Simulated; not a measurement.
# Si on the Ga site in Ga₂O₃: how the atoms around it move

Si on the Ga site in Ga₂O₃, a crystal with space group C2/m: charge state +1, in a supercell of 120 atoms. The atoms were relaxed with r²SCAN.

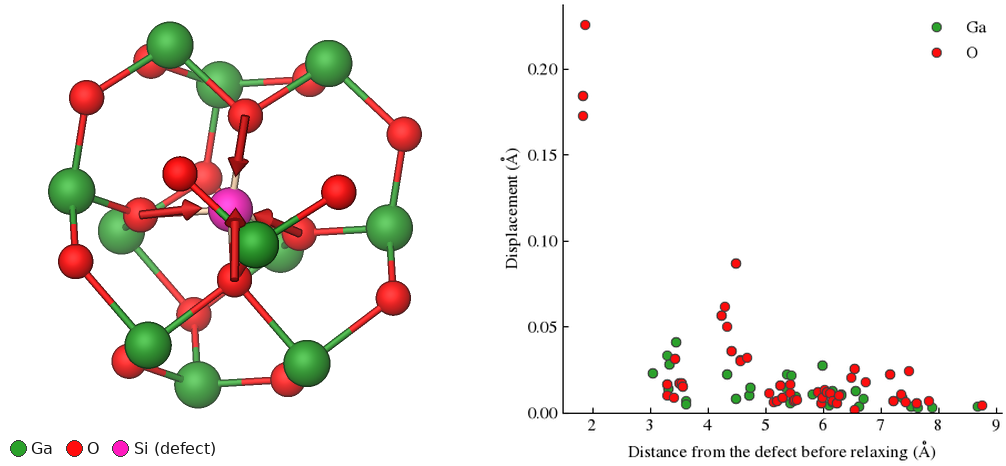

Left: the surroundings of the defect before relaxing, with arrows 7 times as long as the displacements. Right: how far each other atom moves.

The nearest neighbours of the Si atom are four O. Their distance from it shrinks from 1.84 to 1.65 Å on average. The largest displacement of another atom is 0.23 Å; beyond 4.6 Å, half the shortest distance between a defect and its periodic image, no atom moves by more than 0.04 Å.

Cost of the run (relaxation of atoms, r2SCAN, Ga47SiO72, 120 atoms, charge +1, k-mesh 1×1×1, cutoff 500 eV): 10 s of wall time on 1 × NVIDIA GB200 (shared by up to 2 runs) with 32 threads of Arm Neoverse V2, shared host.
